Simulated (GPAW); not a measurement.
**RbCl (Fm-3m): changed settings of a GW run in GPAW**

What do changed inputs do to GW on RbCl (Fm-3m)?

Method: PBE and many-body steps on it, plane waves, in GPAW 26.7.0.

## 1. The starting structure

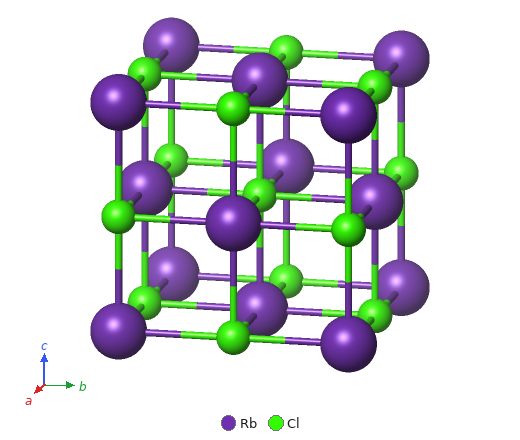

The cell as given, slightly off an axis (rubidium purple, chlorine green). This picture shows the conventional cell, with its axes. Some periodic images of atoms are drawn too.

Structure file:

```
Rb Cl
1.0
     0.00000    3.28950    3.28950
     3.28950    0.00000    3.28950
     3.28950    3.28950    0.00000
Rb Cl
1 1
Direct
  0.00000 0.00000 0.00000
  0.50000 0.50000 0.50000
```

The cell and positions come from the Crystallography Open Database and are kept as given unless a step says otherwise.

## 2. Base

This step: GPAW 26.7.0; G0W0 on PBE, plane waves, PAW.

G0W0 replaces the xc potential by the self-energy, built once from these orbitals. Only a window of levels is corrected, while the sums run over the empty bands that the input names.

Contents of run.py:

```python
import json
import numpy as np
from gpaw.mpi import world
from gpaw.response.g0w0 import G0W0

gw = G0W0('full.gpw',
    filename='gw',
    kpts=[0],
    bands=(6, 10),
    ecut=175,
    nbands=374,
    integrate_gamma='WS',
    ppa=True)
gw.calculate()
res = {mode: {k: v for k, v in r.items() if k != 'sigma_eskwn'}
       for mode, r in gw.all_results.items()}

if world.rank == 0:
    with open('result.json', 'w') as f:
        json.dump(res, f, default=lambda x: x.tolist())
```

Command:

```
$ mpirun -n 4 gpaw python run.py
```

Numbers of over 12 decimals in the logs are rounded to 6 here.

Output:

```text
Using integrator: PointIntegrator
FrequencyGridDescriptor(from 0.000+0.000j to 0.000+27.211j eV, 2 points)
Nonperiodic BCs:  [False False False]
Using integrator: PointIntegrator
FrequencyGridDescriptor(from 0.000+0.000j to 0.000+27.211j eV, 2 points)
Nonperiodic BCs:  [False False False]
  ___  _ _ _
 |   || | | |
 | | || | | |
 |__ ||_____|
 |___|

BZ k-points: Symmetries present (total): 48

  [... matrices ...]
64 k-points: 4 x 4 x 4 Monkhorst-Pack grid + [1/8,1/8,1/8]
8 k-points in the irreducible part of the Brillouin zone
       k-points in crystal coordinates                weights
   0:     0.00000000    0.00000000    0.00000000          1/64
   1:     0.25000000    0.25000000    0.00000000          6/64
   2:     0.25000000    0.25000000    0.25000000          8/64
   3:     0.50000000    0.25000000   -0.25000000          6/64
   4:     0.50000000    0.25000000    0.25000000         12/64
   5:     0.50000000    0.50000000    0.00000000          3/64
   6:     0.50000000    0.50000000    0.25000000         24/64
   7:     0.50000000    0.50000000    0.50000000          4/64

Distributing spins, k-points and bands (1 x 1 x 4) over 4 processes
Number of blocks: 1

Quasi particle states:
k-points (IBZ indices): [0]
Band range: (6, 10)
  [... matrices ...]
Computational parameters:
Plane wave cut-off: 175 eV
Number of bands: 374
Coulomb cutoff: None
Broadening: 0.1 eV

fxc modes: GW
Kernel: RPA
Using Godby-Needs plasmon-pole approximation:
  Fitting energy: i*E0, E0 = 1.000 Hartree
Summing all q:

Calculating screened Coulomb potential
No Coulomb truncation
FrequencyGridDescriptor(from 0.000+0.000j to 0.000+27.211j eV, 2 points)
Removing empty qpoint cache files...

Calculating chi0 body with:
    Ground state adapter containing:
    Number of spins: 1
    Number of kpoints: 64
    Number of irreducible kpoints: 8
    Number of completely occupied states: 8
    Number of partially occupied states: 8
    Occupied states memory: 1.6875 M / cpu

    Linear response parametrization:
    q_c: [0.0, 0.0, 0.0]
    Number of frequency points: 2
    Planewave cutoff: 175.0
    Number of bands: 374
    Number of planewaves: 339
    Broadening (eta): 1e-06
    comm.size: 4
    kncomm.size: 4
    blockcomm.size: 1

    Memory estimate of potentially large arrays:
        chi0_wGG: 3.507111 M / cpu
Integrating chi0 body.

Symmetries of q_c:
    Direct symmetries (Uq -> q): 48
    Indirect symmetries (TUq -> q): 0
In total 48 allowed symmetries.

  [... matrices ...]
8 groups of equivalent kpoints. 87.5% reduction.

Integral kind: response function
Integrating chi0 head and wings.

Symmetries of q_c:
    Direct symmetries (Uq -> q): 48
    Indirect symmetries (TUq -> q): 0
In total 48 allowed symmetries.

  [... matrices ...]
8 groups of equivalent kpoints. 87.5% reduction.

Integral kind: response function wings

Calculating chi0 body with:
    Ground state adapter containing:
    Number of spins: 1
    Number of kpoints: 64
    Number of irreducible kpoints: 8
    Number of completely occupied states: 8
    Number of partially occupied states: 8
    Occupied states memory: 1.6875 M / cpu

    Linear response parametrization:
[... the further q-points ...]

Results:
f:      Occupation numbers
eps:     KS-eigenvalues [eV]
vxc:     KS vxc [eV]
exx:     Exact exchange [eV]
sigma:   Self-energies [eV]
dsigma:  Self-energy derivatives
Z:       Renormalization factors
qp:      QP-energies [eV]

k-point 0 (0): (0.000, 0.000, 0.000)                GW
band       f     eps     vxc     exx   sigma  dsigma       Z      qp
                                                                   GW
   6   1.000  -0.219 -16.227 -20.648   1.760  -0.268   0.788  -2.318
   7   1.000  -0.219 -16.227 -20.648   1.760  -0.268   0.788  -2.318
   8   0.000   4.786  -7.697  -4.119  -2.896  -0.135   0.881   5.387
   9   0.000   7.767  -8.240  -3.917  -2.974  -0.137   0.879   8.953
```

Run time: 2.2 min. Hardware: 4 MPI ranks of Arm Neoverse V2, shared host; peak memory 1.6 GiB.

This step gave:

| Quantity | Value |
| --- | --- |
| G0W0 gap on the points computed | 7.705 eV |
| least direct G0W0 gap on the computed points | 7.705 eV |
| Z at the valence top | 0.7884 |
| Z at the conduction bottom | 0.8810 |
| starting gap on the mesh | 5.005 eV |
| k of the valence top | 0, 0, 0 |
| k of the conduction bottom | 0, 0, 0 |

The gap on the mesh goes from 5.01 eV to 7.70 eV, a correction of +2.70 eV.

## 3. Fewer bands

run.py: that of step 2 with these lines changed.

```diff
@@ -10,3 +10,3 @@
     ecut=175,
-    nbands=374,
+    nbands=18,
     integrate_gamma='WS',
```

Command:

```
$ mpirun -n 4 gpaw python run.py
```

Output:

```text
Using integrator: PointIntegrator
FrequencyGridDescriptor(from 0.000+0.000j to 0.000+27.211j eV, 2 points)
Nonperiodic BCs:  [False False False]
Using integrator: PointIntegrator
FrequencyGridDescriptor(from 0.000+0.000j to 0.000+27.211j eV, 2 points)
Nonperiodic BCs:  [False False False]
  ___  _ _ _
 |   || | | |
 | | || | | |
 |__ ||_____|
 |___|

BZ k-points: Symmetries present (total): 48

  [... matrices ...]
64 k-points: 4 x 4 x 4 Monkhorst-Pack grid + [1/8,1/8,1/8]
8 k-points in the irreducible part of the Brillouin zone
       k-points in crystal coordinates                weights
   0:     0.00000000    0.00000000    0.00000000          1/64
   1:     0.25000000    0.25000000    0.00000000          6/64
   2:     0.25000000    0.25000000    0.25000000          8/64
[...]
6:     0.50000000    0.50000000    0.25000000         24/64
   7:     0.50000000    0.50000000    0.50000000          4/64

Distributing spins, k-points and bands (1 x 1 x 4) over 4 processes
Number of blocks: 1

Quasi particle states:
k-points (IBZ indices): [0]
Band range: (6, 10)
  [... matrices ...]
Computational parameters:
Plane wave cut-off: 175 eV
Number of bands: 18
Coulomb cutoff: None
Broadening: 0.1 eV

fxc modes: GW
Kernel: RPA
Using Godby-Needs plasmon-pole approximation:
  Fitting energy: i*E0, E0 = 1.000 Hartree
Summing all q:

Calculating screened Coulomb potential
No Coulomb truncation
FrequencyGridDescriptor(from 0.000+0.000j to 0.000+27.211j eV, 2 points)
Removing empty qpoint cache files...

Calculating chi0 body with:
    Ground state adapter containing:
    Number of spins: 1
    Number of kpoints: 64
    Number of irreducible kpoints: 8
    Number of completely occupied states: 8
    Number of partially occupied states: 8
    Occupied states memory: 1.6875 M / cpu

    Linear response parametrization:
    q_c: [0.0, 0.0, 0.0]
    Number of frequency points: 2
    Planewave cutoff: 175.0
    Number of bands: 18
    Number of planewaves: 339
    Broadening (eta): 1e-06
    comm.size: 4
    kncomm.size: 4
    blockcomm.size: 1

    Memory estimate of potentially large arrays:
        chi0_wGG: 3.507111 M / cpu
Integrating chi0 body.

Symmetries of q_c:
    Direct symmetries (Uq -> q): 48
    Indirect symmetries (TUq -> q): 0
In total 48 allowed symmetries.

  [... matrices ...]
8 groups of equivalent kpoints. 87.5% reduction.

Integral kind: response function
Integrating chi0 head and wings.

Symmetries of q_c:
    Direct symmetries (Uq -> q): 48
    Indirect symmetries (TUq -> q): 0
In total 48 allowed symmetries.

  [... matrices ...]
8 groups of equivalent kpoints. 87.5% reduction.

Integral kind: response function wings

Calculating chi0 body with:
    Ground state adapter containing:
    Number of spins: 1
    Number of kpoints: 64
    Number of irreducible kpoints: 8
    Number of completely occupied states: 8
    Number of partially occupied states: 8
    Occupied states memory: 1.6875 M / cpu

    Linear response parametrization:
[... the further q-points ...]

Results:
f:      Occupation numbers
eps:     KS-eigenvalues [eV]
vxc:     KS vxc [eV]
exx:     Exact exchange [eV]
sigma:   Self-energies [eV]
dsigma:  Self-energy derivatives
Z:       Renormalization factors
qp:      QP-energies [eV]

k-point 0 (0): (0.000, 0.000, 0.000)                GW
band       f     eps     vxc     exx   sigma  dsigma       Z      qp
                                                                   GW
   6   1.000  -0.219 -16.227 -20.648   3.044  -0.208   0.828  -1.360
   7   1.000  -0.219 -16.227 -20.648   3.042  -0.208   0.828  -1.362
   8   0.000   4.786  -7.697  -4.119  -2.000  -0.121   0.892   6.193
   9   0.000   7.767  -8.240  -3.917  -1.734  -0.116   0.896  10.086
```

It took 13 s on 4 MPI ranks; peak memory 1 GiB.

Numbers from this step:

```
G0W0 gap on the points computed              : 7.553 eV
least direct G0W0 gap on the computed points : 7.553 eV
Z at the valence top                         : 0.8280
Z at the conduction bottom                   : 0.8917
starting gap on the mesh                     : 5.005 eV
k of the valence top                         : 0, 0, 0
k of the conduction bottom                   : 0, 0, 0
```

## 4. Treatment of q = 0

run.py: that of step 3 with these lines changed.

```diff
@@ -10,4 +10,4 @@
     ecut=175,
-    nbands=18,
-    integrate_gamma='WS',
+    nbands=374,
+    integrate_gamma='reciprocal',
     ppa=True)
```

Command:

```
$ mpirun -n 4 gpaw python run.py
```

Output:

```text
Using integrator: PointIntegrator
FrequencyGridDescriptor(from 0.000+0.000j to 0.000+27.211j eV, 2 points)
Nonperiodic BCs:  [False False False]
Using integrator: PointIntegrator
FrequencyGridDescriptor(from 0.000+0.000j to 0.000+27.211j eV, 2 points)
Nonperiodic BCs:  [False False False]
  ___  _ _ _
 |   || | | |
 | | || | | |
 |__ ||_____|
 |___|

BZ k-points: Symmetries present (total): 48

  [... matrices ...]
64 k-points: 4 x 4 x 4 Monkhorst-Pack grid + [1/8,1/8,1/8]
8 k-points in the irreducible part of the Brillouin zone
[...]
Results:
f:      Occupation numbers
eps:     KS-eigenvalues [eV]
vxc:     KS vxc [eV]
exx:     Exact exchange [eV]
sigma:   Self-energies [eV]
dsigma:  Self-energy derivatives
Z:       Renormalization factors
qp:      QP-energies [eV]

k-point 0 (0): (0.000, 0.000, 0.000)                GW
band       f     eps     vxc     exx   sigma  dsigma       Z      qp
                                                                   GW
   6   1.000  -0.219 -16.227 -20.648   1.622  -0.261   0.793  -2.440
   7   1.000  -0.219 -16.227 -20.648   1.622  -0.261   0.793  -2.440
   8   0.000   4.786  -7.697  -4.119  -2.761  -0.128   0.887   5.509
   9   0.000   7.767  -8.240  -3.917  -2.827  -0.130   0.885   9.091
```

It took 2.2 min on 4 MPI ranks; peak memory 1.5 GiB; 8.7 min of CPU time.

Numbers from this step:

| Item | Value |
| --- | --- |
| G0W0 gap on the points computed | 7.949 eV |
| least direct G0W0 gap on the computed points | 7.949 eV |
| starting gap on the mesh | 5.005 eV |
| k of the valence top | 0, 0, 0 |
| k of the conduction bottom | 0, 0, 0 |

Against G0W0 in GPAW (4×4×4 mesh, 374 bands, screening to 175 eV, Godby-Needs plasmon pole), the gap moves by +0.244 eV.

## 5. Wider window of levels

run.py: that of step 4 with these lines changed.

```diff
@@ -8,6 +8,6 @@
     kpts=[0],
-    bands=(6, 10),
+    bands=(2, 12),
     ecut=175,
     nbands=374,
-    integrate_gamma='reciprocal',
+    integrate_gamma='WS',
     ppa=True)
```

Command:

```
$ mpirun -n 4 gpaw python run.py
```

Output:

```text
Using integrator: PointIntegrator
FrequencyGridDescriptor(from 0.000+0.000j to 0.000+27.211j eV, 2 points)
Nonperiodic BCs:  [False False False]
Using integrator: PointIntegrator
FrequencyGridDescriptor(from 0.000+0.000j to 0.000+27.211j eV, 2 points)
Nonperiodic BCs:  [False False False]
  ___  _ _ _
 |   || | | |
 | | || | | |
 |__ ||_____|
 |___|

BZ k-points: Symmetries present (total): 48

  [... matrices ...]
64 k-points: 4 x 4 x 4 Monkhorst-Pack grid + [1/8,1/8,1/8]
8 k-points in the irreducible part of the Brillouin zone
[...]
sigma:   Self-energies [eV]
dsigma:  Self-energy derivatives
Z:       Renormalization factors
qp:      QP-energies [eV]

k-point 0 (0): (0.000, 0.000, 0.000)                GW
band       f     eps     vxc     exx   sigma  dsigma       Z      qp
                                                                   GW
   2   1.000  -8.193 -19.092 -24.816   2.242  -0.094   0.914 -11.375
   3   1.000  -8.193 -19.092 -24.816   2.242  -0.094   0.914 -11.375
   4   1.000  -8.193 -19.092 -24.816   2.242  -0.094   0.914 -11.375
[...]
10   0.000   7.767  -8.240  -3.917  -2.974  -0.137   0.879   8.953
  11   0.000   7.767  -8.240  -3.917  -2.974  -0.137   0.879   8.953
```

Wall time 4.8 min (4 MPI ranks); peak memory 1.5 GiB; 19 min of CPU time.

This step gave:

* G0W0 gap on the points computed: 7.705 eV
* least direct G0W0 gap on the computed points: 7.705 eV
* starting gap on the mesh: 5.005 eV
* k of the valence top: 0, 0, 0
* k of the conduction bottom: 0, 0, 0

Against G0W0 in GPAW (4×4×4 mesh, 374 bands, screening to 175 eV, Godby-Needs plasmon pole), the gap moves by +0.000 eV.

## 6. Fit frequency of the plasmon pole

run.py: that of step 5 with these lines changed.

```diff
@@ -8,3 +8,3 @@
     kpts=[0],
-    bands=(2, 12),
+    bands=(6, 10),
     ecut=175,
@@ -12,3 +12,4 @@
     integrate_gamma='WS',
-    ppa=True)
+    ppa=True,
+    E0=5.0)
 gw.calculate()
```

Command:

```
$ mpirun -n 4 gpaw python run.py
```

Output:

```text
Using integrator: PointIntegrator
FrequencyGridDescriptor(from 0.000+0.000j to 0.000+5.000j eV, 2 points)
Nonperiodic BCs:  [False False False]
Using integrator: PointIntegrator
FrequencyGridDescriptor(from 0.000+0.000j to 0.000+5.000j eV, 2 points)
Nonperiodic BCs:  [False False False]
  ___  _ _ _
 |   || | | |
 | | || | | |
 |__ ||_____|
 |___|

BZ k-points: Symmetries present (total): 48

  [... matrices ...]
64 k-points: 4 x 4 x 4 Monkhorst-Pack grid + [1/8,1/8,1/8]
8 k-points in the irreducible part of the Brillouin zone
[...]
Results:
f:      Occupation numbers
eps:     KS-eigenvalues [eV]
vxc:     KS vxc [eV]
exx:     Exact exchange [eV]
sigma:   Self-energies [eV]
dsigma:  Self-energy derivatives
Z:       Renormalization factors
qp:      QP-energies [eV]

k-point 0 (0): (0.000, 0.000, 0.000)                GW
band       f     eps     vxc     exx   sigma  dsigma       Z      qp
                                                                   GW
   6   1.000  -0.219 -16.227 -20.648   1.942  -0.267   0.789  -2.176
   7   1.000  -0.219 -16.227 -20.648   1.942  -0.267   0.789  -2.176
   8   0.000   4.786  -7.697  -4.119  -2.751  -0.163   0.860   5.497
   9   0.000   7.767  -8.240  -3.917  -2.827  -0.169   0.856   9.047
```

The job ended after 2.2 min (4 MPI ranks; peak memory 1.6 GiB).

This step gave:

```yaml
g0w0_gap_on_the_points_computed: 7.673 eV
least_direct_g0w0_gap_on_the_computed_points: 7.673 eV
starting_gap_on_the_mesh: 5.005 eV
k_of_the_valence_top: 0, 0, 0
k_of_the_conduction_bottom: 0, 0, 0
```

Against G0W0 in GPAW (4×4×4 mesh, 374 bands, screening to 175 eV, Godby-Needs plasmon pole), the gap moves by −0.032 eV.

(Part 1 of 2 ends here.)

[Paths, hosts, dates, memory and timing lines, banners, echoed tables and standing remarks are left out of the program output.]

[Logs are printed without paths, hosts, clocks, repeated set-up lines and the standing remarks that a program may print on its own settings, such as how far it seeks lower states.]

[Runs of the session that timed out or met a known fault of the program may be left out.]

[Hosts, paths, dates, database ids (printed as entryN), source tags and the programs' standing remarks are cut or masked in the printed files.]
